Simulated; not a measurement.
# C₂H₂ClNO: a spread of methods and bases

How do the results and run time of C₂H₂ClNO respond when the settings are drawn wide?

Computed with an electronic-structure code, Gaussian basis. Level: the settings change from run to run.

### Step 1. The relaxed structure

The structure was relaxed beforehand with PBE0-D4 in a triple-zeta def2 set.

SMILES `N=C(Cl)C=O`, 7 atoms, charge 0, spin multiplicity 1.

Atoms are counted from 1 here; the program's logs count them from 0.

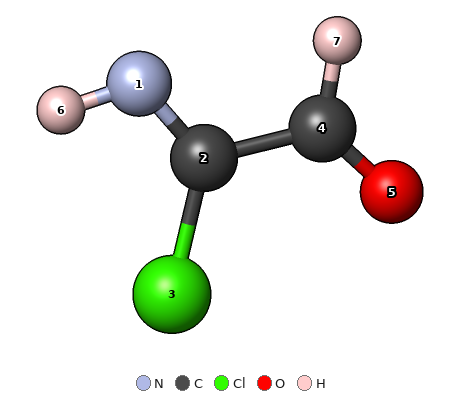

The geometry (nitrogen light blue, carbon dark grey, chlorine green, oxygen red, hydrogen pink); atoms are numbered from 1 in the order of the file.

Geometry (Å):

```mol
C2H2ClNO
  3D, bonds by distance, orders not assigned

  7  6  0  0  0  0  0  0  0  0999 V2000
   -0.8293    0.9902    0.5227 N   0  0
   -0.0201    0.0453    0.3780 C   0  0
    0.7885   -0.8198    1.6444 Cl  0  0
    0.3036   -0.4081   -1.0222 C   0  0
    1.0567   -1.2950   -1.2859 O   0  0
   -0.9947    1.2364    1.4968 H   0  0
   -0.2435    0.1830   -1.7795 H   0  0
  1  2  8  0
  2  3  8  0
  2  4  8  0
  4  5  8  0
  1  6  8  0
  4  7  8  0
M  END
```

### Step 2. revPBE/cc-pVTZ-DK

This run has D3(BJ) dispersion.

in.yaml reads:

```yaml
crystal:
  periodic: [false, false, false]
  atoms:
    - {symbol: N, position_ang: [-0.829271, 0.990237, 0.522741]}
    - {symbol: C, position_ang: [-0.020105, 0.045280, 0.377976]}
    - {symbol: Cl, position_ang: [0.788534, -0.819850, 1.644436]}
    - {symbol: C, position_ang: [0.303620, -0.408128, -1.022194]}
    - {symbol: O, position_ang: [1.056667, -1.294991, -1.285910]}
    - {symbol: H, position_ang: [-0.994711, 1.236430, 1.496841]}
    - {symbol: H, position_ang: [-0.243533, 0.183022, -1.779489]}
basis:
  gaussian: {orbitals: cc-pVTZ-DK}
hamiltonian: {xc: {name: revPBE}, dispersion: d3bj}
output: {forces: true}
```

Command:

```bash
dft run in.yaml --threads 2 --pin off --events-out ev --progress --plain --max-ram 4352MiB
```

The log of the run:

```text
Functional definition: revPBE
  name "revPBE"
  cite "Zhang & Yang, Phys. Rev. Lett. 80, 890 (1998) doi:10.1103/PhysRevLett.80.890"
  cite "Perdew, Burke & Ernzerhof, Phys. Rev. Lett. 77, 3865 (1996) doi:10.1103/PhysRevLett.77.3865"
  parameter kappa = 1.245
  parameter beta = 0.06672455060314922
  exchange = pbe_x(kappa = kappa, mu = beta*pi^2/3)
  correlation = pbe_c(beta = beta)
1073 factors; their error is unknown
mean field evaluation 1: about -18194.6643 eV, gradient 7.5e1 eV
mean field evaluation 2: about -18133.7558 eV, gradient 1.6e2 eV
mean field evaluation 4: about -18204.3456 eV, gradient 2.8e1 eV
mean field evaluation 8: about -18205.9500 eV, gradient 2.8e-1 eV
mean field evaluation 16: about -18205.9213 eV, gradient 2.2e-4 eV
mean field -18205.92126083 eV, -669.0552659190 hartree, gradient 3.9e-5 eV, S^2 0.000000; 0 other end points of the search recorded, 0 dependent functions left out
the calculation of the forces begins
reference -18205.92130066 eV, -669.0552673827 hartree; 23, 23 occupied and 159, 159 virtual orbitals, 1073 factors
Total energy: -18206.32376023 eV, -669.0700574991 hartree
Relativity: scalar
Atom 0 at    -0.829271     0.990237     0.522741 Å, force    -0.771059     0.881838    -0.193696 eV/Å
Atom 1 at    -0.020105     0.045280     0.377976 Å, force     0.254064    -0.309573    -0.276120 eV/Å
Atom 2 at     0.788534    -0.819850     1.644436 Å, force     0.401564    -0.432270     0.582550 eV/Å
Atom 3 at     0.303620    -0.408128    -1.022194 Å, force    -0.623023     0.730184     0.154934 eV/Å
Atom 4 at     1.056667    -1.294991    -1.285910 Å, force     0.975105    -1.152770    -0.420557 eV/Å
Atom 5 at    -0.994711     1.236430     1.496841 Å, force    -0.067452     0.097129     0.338896 eV/Å
Atom 6 at    -0.243533     0.183022    -1.779489 Å, force    -0.169199     0.185462    -0.186007 eV/Å
Dipole moment:    -0.212800     0.257576     0.198506 e Å
```

It took 2.7 s on 2 threads of Arm Neoverse V1, shared host.

Largest force 1.567 eV/Å, dipole 1.87 D.

### Step 3. PBE0/aug-cc-pVDZ

Changes to in.yaml since step 2:

```diff
@@ -11,4 +11,3 @@
 basis:
-  gaussian: {orbitals: cc-pVTZ-DK}
-hamiltonian: {xc: {name: revPBE}, dispersion: d3bj}
-output: {forces: true}
+  gaussian: {orbitals: aug-cc-pVDZ}
+hamiltonian: {xc: {name: PBE0}}
```

Launched as before.

The log of the run:

```text
Functional definition: PBE0
  name "PBE0"
  cite "Adamo & Barone, J. Chem. Phys. 110, 6158 (1999) doi:10.1063/1.478522"
  cite "Perdew, Burke & Ernzerhof, Phys. Rev. Lett. 77, 3865 (1996) doi:10.1103/PhysRevLett.77.3865"
  parent pbe
  parameter a = 0.25
  parameter kappa = 0.804
  parameter beta = 0.06672455060314922
  exchange = (1 - a)*pbe_x(kappa = kappa, mu = beta*pi^2/3) + a*exact_x
  correlation = pbe_c(beta = beta)
1353 factors; their error is unknown
mean field evaluation 1: about -18147.7966 eV, gradient 6.1e1 eV
mean field evaluation 2: about -18133.1545 eV, gradient 9.8e1 eV
mean field evaluation 4: about -18155.5676 eV, gradient 8.9e0 eV
mean field evaluation 8: about -18155.7388 eV, gradient 7.1e-2 eV
mean field evaluation 16: about -18155.8249 eV, gradient 1.8e-5 eV
mean field -18155.82490462 eV, -667.2142587846 hartree, gradient 1.8e-5 eV, S^2 0.000000; 0 other end points of the search recorded, 0 dependent functions left out
reference -18155.82495294 eV, -667.2142605605 hartree; 23, 23 occupied and 114, 114 virtual orbitals, 1353 factors
Total energy: -18155.82495294 eV, -667.2142605605 hartree
```

Wall time 2.4 s (2 threads of Arm Neoverse V1, shared host).

### Step 4. B2GP-PLYP/def2-mTZVP

Set apart from the defaults: charge +1, multiplicity 2, atoms shaken by 0.03 Å.

in.yaml reads:

```yaml
crystal:
  periodic: [false, false, false]
  atoms:
    - {symbol: N, position_ang: [-0.884710, 1.056324, 0.520830]}
    - {symbol: C, position_ang: [-0.022416, 0.066826, 0.408964]}
    - {symbol: Cl, position_ang: [0.781662, -0.858871, 1.620628]}
    - {symbol: C, position_ang: [0.340408, -0.405381, -1.065340]}
    - {symbol: O, position_ang: [1.061654, -1.246235, -1.326678]}
    - {symbol: H, position_ang: [-1.022781, 1.232694, 1.491824]}
    - {symbol: H, position_ang: [-0.266791, 0.180036, -1.780411]}
basis:
  gaussian: {orbitals: def2-mTZVP}
total_charge: 1
magnetization: {spin_polarized: true, initial_magnetization: 1}
hamiltonian: {xc: {name: B2GP-PLYP}}
```

Same command.

The log of the run, cut to the lines that bear on the results:

```text
Functional definition: B2GP-PLYP
  name "B2GP-PLYP"
  cite "Karton, Tarnopolsky, Lamère, Schatz & Martin, J. Phys. Chem. A 112, 12868 (2008) doi:10.1021/jp801805p"
  cite "Becke, Phys. Rev. A 38, 3098 (1988) doi:10.1103/PhysRevA.38.3098"
  cite "Lee, Yang & Parr, Phys. Rev. B 37, 785 (1988) doi:10.1103/PhysRevB.37.785"
[...]
974 factors; integrals over basis functions are off by at most 1.2e-3 eV
[...]
mean field -18135.81566656 eV, -666.4789328489 hartree, gradient 2.9e-6 eV, S^2 0.851887; 3 other end points of the search recorded, 0 dependent functions left out
9 core orbitals not correlated: weight in the atoms' cores, before any rotation towards them, 1.000 or more for the frozen orbitals, at most 0.000 for the correlated occupied ones
reference -18135.81577039 eV, -666.4789366645 hartree; 14, 13 occupied and 86, 87 virtual orbitals, 974 factors
second order -23.26800286 eV of doubles, -0.00000000 eV of singles
Total energy: -18144.19225142 eV, -666.7867666645 hartree
```

Wall time 10 s (2 threads of Arm Neoverse V1, shared host).

⟨S²⟩ 0.852. The spin excess of 0.10 shows a contaminated determinant.

### Step 5. CCSD/6-31G*

Set apart from the defaults: charge -1, multiplicity 2, restricted open-shell orbitals, correlated electrons set to all.

in.yaml reads:

```yaml
crystal:
  periodic: [false, false, false]
  atoms:
    - {symbol: N, position_ang: [-0.829271, 0.990237, 0.522741]}
    - {symbol: C, position_ang: [-0.020105, 0.045280, 0.377976]}
    - {symbol: Cl, position_ang: [0.788534, -0.819850, 1.644436]}
    - {symbol: C, position_ang: [0.303620, -0.408128, -1.022194]}
    - {symbol: O, position_ang: [1.056667, -1.294991, -1.285910]}
    - {symbol: H, position_ang: [-0.994711, 1.236430, 1.496841]}
    - {symbol: H, position_ang: [-0.243533, 0.183022, -1.779489]}
basis:
  gaussian: {orbitals: "6-31G*"}
total_charge: -1
magnetization: {spin_polarized: false, initial_magnetization: 1}
hamiltonian: {xc: {name: HF}}
correlation: {method: ccsd, electrons: all}
```

Launched as before.

The log of the run, cut to the lines that bear on the results:

```text
Functional definition: HF
  name "HF"
  cite "Fock, Z. Phys. 61, 126 (1930) doi:10.1007/BF01340294"
  parent pbe
[...]
787 factors; integrals over basis functions are off by at most 6.3e-4 eV
[...]
mean field -18112.67399685 eV, -665.6284921728 hartree, gradient 1.3e-6 eV, S^2 0.750000; 3 other end points of the search recorded, 0 dependent functions left out
determinant -18112.67399685 eV, -665.6284921728 hartree, with singles and doubles -18133.76508207 eV, -666.4035752586 hartree
determinant -18109.52157757 eV, -665.5126429012 hartree, with singles and doubles -18130.73150874 eV, -666.2920934952 hartree
reference -18112.67399685 eV, -665.6284921728 hartree; 24, 23 occupied and 59, 60 virtual orbitals, 787 factors
second order -20.39784628 eV of doubles, -0.09482121 eV of singles
cycle   1  -21.09183247 eV  change   -7.5e-4 eV  update   1.7e-3
[...]
cycle   7  -21.09195735 eV  change    2.6e-5 eV  update   1.6e-5
Total energy: -18133.76595420 eV, -666.4036073088 hartree
```

Wall time 40 s (2 threads of Arm Neoverse V1, shared host); peak memory 0.94 GiB.

T1 0.014.

### Step 6. r2SCAN/def2-SVP

This run has high accuracy.

Changes to in.yaml since step 5:

```diff
@@ -11,6 +11,5 @@
 basis:
-  gaussian: {orbitals: "6-31G*"}
-total_charge: -1
-magnetization: {spin_polarized: false, initial_magnetization: 1}
-hamiltonian: {xc: {name: HF}}
-correlation: {method: ccsd, electrons: all}
+  gaussian: {orbitals: def2-SVP}
+hamiltonian: {xc: {name: r2SCAN}}
+accuracy: high
+output: {forces: true}
```

Same command.

The log of the run, cut to the lines that bear on the results:

```text
Functional definition: r2SCAN
  name "r2SCAN"
  cite "Furness, Kaplan, Ning, Perdew & Sun, J. Phys. Chem. Lett. 11, 8208 (2020) doi:10.1021/acs.jpclett.0c02405"
  cite "Furness, Kaplan, Ning, Perdew & Sun, J. Phys. Chem. Lett. 11, 9248 (2020) doi:10.1021/acs.jpclett.0c03077"
  parent r2scan
[...]
1908 factors; integrals over basis functions are off by at most 5.1e-9 eV
[...]
mean field -18153.18789175 eV, -667.1173503490 hartree, gradient 5.3e-8 eV, S^2 0.000000; 0 other end points of the search recorded, 0 dependent functions left out
[...]
reference -18153.18789226 eV, -667.1173503677 hartree; 23, 23 occupied and 61, 61 virtual orbitals, 1908 factors
Total energy: -18153.18789226 eV, -667.1173503677 hartree
Atom 0 at    -0.829271     0.990237     0.522741 Å, force    -0.501615     0.572420    -0.148536 eV/Å
Atom 1 at    -0.020105     0.045280     0.377976 Å, force     0.109579    -0.143666    -0.300653 eV/Å
Atom 2 at     0.788534    -0.819850     1.644436 Å, force     0.282860    -0.309899     0.314516 eV/Å
Atom 3 at     0.303620    -0.408128    -1.022194 Å, force    -0.091310     0.121127     0.274206 eV/Å
Atom 4 at     1.056667    -1.294991    -1.285910 Å, force     0.486103    -0.572706    -0.175348 eV/Å
Atom 5 at    -0.994711     1.236430     1.496841 Å, force    -0.050921     0.074849     0.282833 eV/Å
Atom 6 at    -0.243533     0.183022    -1.779489 Å, force    -0.234696     0.257875    -0.247017 eV/Å
Dipole moment:    -0.225694     0.273732     0.220336 e Å
```

Wall time 7.5 s (2 threads of Arm Neoverse V1, shared host).

Largest force 0.775 eV/Å, dipole 2.01 D.

### Step 7. B2PLYP/6-31G*

Set apart from the defaults: the search for lower states set to light.

Changes to in.yaml since step 6:

```diff
@@ -11,5 +11,4 @@
 basis:
-  gaussian: {orbitals: def2-SVP}
-hamiltonian: {xc: {name: r2SCAN}}
-accuracy: high
-output: {forces: true}
+  gaussian: {orbitals: "6-31G*"}
+hamiltonian: {xc: {name: B2PLYP}}
+scf: {lower_state_search: light}
```

The command is unchanged.

The log of the run, cut to the lines that bear on the results:

```text
Functional definition: B2PLYP
  name "B2PLYP"
  cite "Grimme, J. Chem. Phys. 124, 034108 (2006) doi:10.1063/1.2148954"
  cite "Becke, Phys. Rev. A 38, 3098 (1988) doi:10.1103/PhysRevA.38.3098"
  cite "Lee, Yang & Parr, Phys. Rev. B 37, 785 (1988) doi:10.1103/PhysRevB.37.785"
[...]
787 factors; integrals over basis functions are off by at most 6.3e-4 eV
[...]
mean field -18148.67650362 eV, -666.9515598933 hartree, gradient 6.1e-6 eV, S^2 0.000000; 0 other end points of the search recorded, 0 dependent functions left out
9 core orbitals not correlated: weight in the atoms' cores, before any rotation towards them, 1.000 or more for the frozen orbitals, at most 0.000 for the correlated occupied ones
reference -18148.67662033 eV, -666.9515641822 hartree; 14, 14 occupied and 60, 60 virtual orbitals, 787 factors
second order -24.19058269 eV of doubles, -0.00000000 eV of singles
Total energy: -18155.20807765 eV, -667.1915908117 hartree
```

Wall time 1.8 s (2 threads of Arm Neoverse V1, shared host).

### Step 8. revPBE/aug-cc-pVTZ

Options: D4 dispersion, the search for lower states set to full.

Changes to in.yaml since step 7:

```diff
@@ -11,4 +11,5 @@
 basis:
-  gaussian: {orbitals: "6-31G*"}
-hamiltonian: {xc: {name: B2PLYP}}
-scf: {lower_state_search: light}
+  gaussian: {orbitals: aug-cc-pVTZ}
+hamiltonian: {xc: {name: revPBE}, dispersion: d4}
+scf: {lower_state_search: full}
+output: {forces: true}
```

The command is unchanged.

The log of the run, cut to the lines that bear on the results:

```text
Functional definition: revPBE
  name "revPBE"
  cite "Zhang & Yang, Phys. Rev. Lett. 80, 890 (1998) doi:10.1103/PhysRevLett.80.890"
  cite "Perdew, Burke & Ernzerhof, Phys. Rev. Lett. 77, 3865 (1996) doi:10.1103/PhysRevLett.77.3865"
[...]
1290 factors; their error is unknown
[...]
mean field -18164.21997989 eV, -667.5227721104 hartree, gradient 5.1e-5 eV, S^2 0.000000; 0 other end points of the search recorded, 0 dependent functions left out
[...]
reference -18164.22005411 eV, -667.5227748380 hartree; 23, 23 occupied and 257, 257 virtual orbitals, 1290 factors
Total energy: -18164.73221740 eV, -667.5415964919 hartree
Atom 0 at    -0.829271     0.990237     0.522741 Å, force    -0.746822     0.856286    -0.148963 eV/Å
Atom 1 at    -0.020105     0.045280     0.377976 Å, force     0.300444    -0.363338    -0.277215 eV/Å
Atom 2 at     0.788534    -0.819850     1.644436 Å, force     0.370657    -0.399235     0.533548 eV/Å
Atom 3 at     0.303620    -0.408128    -1.022194 Å, force    -0.680239     0.797399     0.171978 eV/Å
Atom 4 at     1.056667    -1.294991    -1.285910 Å, force     0.998072    -1.178786    -0.410147 eV/Å
Atom 5 at    -0.994711     1.236430     1.496841 Å, force    -0.085911     0.117624     0.323280 eV/Å
Atom 6 at    -0.243533     0.183022    -1.779489 Å, force    -0.156201     0.170050    -0.192483 eV/Å
Dipole moment:    -0.216245     0.261671     0.200349 e Å
```

Run time: 6.5 s. Hardware: 2 threads of Arm Neoverse V1, shared host; peak memory 0.5 GiB.

Largest force 1.598 eV/Å, dipole 1.89 D.

### Step 9. wPBEh/def2-mTZVP

Options: unrestricted orbitals, atoms shaken by 0.03 Å, relativity set to scalar.

in.yaml reads:

```yaml
crystal:
  periodic: [false, false, false]
  atoms:
    - {symbol: N, position_ang: [-0.848864, 1.047811, 0.479135]}
    - {symbol: C, position_ang: [-0.022731, 0.036872, 0.368719]}
    - {symbol: Cl, position_ang: [0.830881, -0.797898, 1.682650]}
    - {symbol: C, position_ang: [0.284708, -0.426323, -1.034006]}
    - {symbol: O, position_ang: [1.086042, -1.313668, -1.273230]}
    - {symbol: H, position_ang: [-0.982599, 1.268914, 1.463641]}
    - {symbol: H, position_ang: [-0.259256, 0.211253, -1.785529]}
basis:
  gaussian: {orbitals: def2-mTZVP}
magnetization: {spin_polarized: true, initial_magnetization: 0}
hamiltonian: {xc: {name: wPBEh}, pseudopotentials: {relativity: scalar}}
output: {forces: true}
```

Same command.

The log of the run, cut to the lines that bear on the results:

```text
Functional definition: wPBEh
  name "wPBEh"
  cite "Heyd, Scuseria & Ernzerhof, J. Chem. Phys. 118, 8207 (2003) doi:10.1063/1.1564060"
  cite "Krukau, Vydrov, Izmaylov & Scuseria, J. Chem. Phys. 125, 224106 (2006) doi:10.1063/1.2404663"
  cite "Heyd & Scuseria, J. Chem. Phys. 120, 7274 (2004) doi:10.1063/1.1668634"
  cite "Ernzerhof & Perdew, J. Chem. Phys. 109, 3313 (1998) doi:10.1063/1.476928"
  cite "Perdew, Burke & Ernzerhof, Phys. Rev. Lett. 77, 3865 (1996) doi:10.1103/PhysRevLett.77.3865"
  parent pbe
[...]
975 factors; their error is unknown
90 factors; integrals over basis functions are off by at most 3.7e-7 eV
[...]
mean field -18194.57220860 eV, -668.6381959422 hartree, gradient 3.0e-5 eV, S^2 0.000000; 0 other end points of the search recorded, 0 dependent functions left out
[...]
reference -18194.57224080 eV, -668.6381971252 hartree; 23, 23 occupied and 86, 86 virtual orbitals, 975 factors
Total energy: -18194.57224080 eV, -668.6381971252 hartree
Relativity: scalar
Atom 0 at    -0.848864     1.047811     0.479135 Å, force     2.139333    -2.874189    -0.075004 eV/Å
Atom 1 at    -0.022731     0.036872     0.368719 Å, force    -1.748789     2.266735     0.080342 eV/Å
Atom 2 at     0.830881    -0.797898     1.682650 Å, force    -0.467392     0.364273    -0.520876 eV/Å
Atom 3 at     0.284708    -0.426323    -1.034006 Å, force     1.221953    -0.698090     0.047278 eV/Å
Atom 4 at     1.086042    -1.313668    -1.273230 Å, force    -1.421499     1.342164     0.021035 eV/Å
Atom 5 at    -0.982599     1.268914     1.463641 Å, force    -0.071890     0.241813     0.188515 eV/Å
Atom 6 at    -0.259256     0.211253    -1.785529 Å, force     0.348284    -0.642706     0.258709 eV/Å
Dipole moment:    -0.237234     0.272411     0.216594 e Å
```

Wall time 4 s (2 threads of Arm Neoverse V1, shared host).

Largest force 3.584 eV/Å, dipole 2.02 D, ⟨S²⟩ 0.000.

### Step 10. wB97X-V/cc-pVTZ

Set apart from the defaults: unrestricted orbitals.

in.yaml reads:

```yaml
crystal:
  periodic: [false, false, false]
  atoms:
    - {symbol: N, position_ang: [-0.829271, 0.990237, 0.522741]}
    - {symbol: C, position_ang: [-0.020105, 0.045280, 0.377976]}
    - {symbol: Cl, position_ang: [0.788534, -0.819850, 1.644436]}
    - {symbol: C, position_ang: [0.303620, -0.408128, -1.022194]}
    - {symbol: O, position_ang: [1.056667, -1.294991, -1.285910]}
    - {symbol: H, position_ang: [-0.994711, 1.236430, 1.496841]}
    - {symbol: H, position_ang: [-0.243533, 0.183022, -1.779489]}
basis:
  gaussian: {orbitals: cc-pVTZ}
magnetization: {spin_polarized: true, initial_magnetization: 0}
hamiltonian: {xc: {name: wB97X-V}}
output: {forces: true}
```

The command is unchanged.

The log of the run, cut to the lines that bear on the results:

```text
Functional definition: wB97X-V
  name "wB97X-V"
  cite "Mardirossian & Head-Gordon, Phys. Chem. Chem. Phys. 16, 9904 (2014) doi:10.1039/C3CP54374A"
  cite "Becke, J. Chem. Phys. 107, 8554 (1997) doi:10.1063/1.475007"
  cite "Vydrov & Van Voorhis, J. Chem. Phys. 133, 244103 (2010) doi:10.1063/1.3521275"
[...]
      + integral(e_c_pw_opposite_spin*poly(b97_u_opposite, cos0, cos1)) + vv10(b, c)
1078 factors; their error is unknown
214 factors; integrals over basis functions are off by at most 2.2e-5 eV
[...]
mean field -18164.11463825 eV, -667.5189008766 hartree, gradient 4.4e-5 eV, S^2 0.000000; 0 other end points of the search recorded, 0 dependent functions left out
[...]
reference -18164.11463679 eV, -667.5189008228 hartree; 23, 23 occupied and 159, 159 virtual orbitals, 1078 factors
Total energy: -18164.11463679 eV, -667.5189008228 hartree
Atom 0 at    -0.829271     0.990237     0.522741 Å, force    -0.069772     0.080314    -0.007846 eV/Å
Atom 1 at    -0.020105     0.045280     0.377976 Å, force    -0.041715     0.053336     0.088983 eV/Å
Atom 2 at     0.788534    -0.819850     1.644436 Å, force     0.053200    -0.054337     0.130240 eV/Å
Atom 3 at     0.303620    -0.408128    -1.022194 Å, force    -0.173286     0.189599    -0.197243 eV/Å
Atom 4 at     1.056667    -1.294991    -1.285910 Å, force     0.192868    -0.225829    -0.045107 eV/Å
Atom 5 at    -0.994711     1.236430     1.496841 Å, force     0.023508    -0.025697     0.026376 eV/Å
Atom 6 at    -0.243533     0.183022    -1.779489 Å, force     0.015197    -0.017385     0.004598 eV/Å
Dipole moment:    -0.231726     0.279751     0.203056 e Å
```

Wall time 16 s (2 threads of Arm Neoverse V1, shared host); peak memory 0.64 GiB.

Largest force 0.324 eV/Å, dipole 2.00 D, ⟨S²⟩ 0.000.

### Step 11. The runs in one table

```
               level  charge  multiplicity  geometry  functions  energy (eV)   time
   revPBE/cc-pVTZ-DK       0             1   relaxed        182   -18206.324  2.7 s
    PBE0/aug-cc-pVDZ       0             1   relaxed        137   -18155.825  2.4 s
B2GP-PLYP/def2-mTZVP       1             2    shaken        109   -18144.192   10 s
         CCSD/6-31G*      -1             2   relaxed         83   -18133.766   40 s
     r2SCAN/def2-SVP       0             1   relaxed         84   -18153.188  7.5 s
       B2PLYP/6-31G*       0             1   relaxed         83   -18155.208  1.8 s
  revPBE/aug-cc-pVTZ       0             1   relaxed        280   -18164.732  6.5 s
    wPBEh/def2-mTZVP       0             1    shaken        109   -18194.572    4 s
     wB97X-V/cc-pVTZ       0             1   relaxed        182   -18164.115   16 s
```

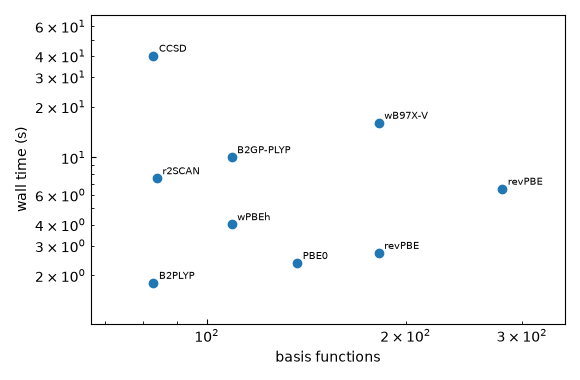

Wall time against the number of basis functions (shared host).

### Step 12. What came out

| quantity | value |
| --- | --- |
| runs | 9 |
| quickest | B2PLYP/6-31G*, 1.8 s |
| slowest | CCSD/6-31G*, 40 s |
| spread of total energies, same state and geometry | 53.1 eV |
| dipole, same state and geometry | 1.87 to 2.01 D |

**Reading.** Run time spans a factor of 22, from B2PLYP/6-31G* to CCSD/6-31G*. The jobs differ in tasks and options as well as level. The totals spread over 53 eV; they can't be compared across methods or bases. Some of these runs are scalar-relativistic and others not, which shifts the totals of all-electron atoms past neon by eV; core potentials, where a basis has them, take the core out of the total altogether. At the PBE0-D4/def2-TZVP geometry and in the same state, runs without warnings or point charges leave forces up to 1.60 eV/Å (revPBE/aug-cc-pVTZ), against 3.6 eV/Å where the atoms were moved. At that geometry and state the dipole changes by 7 % between the lowest and highest value.
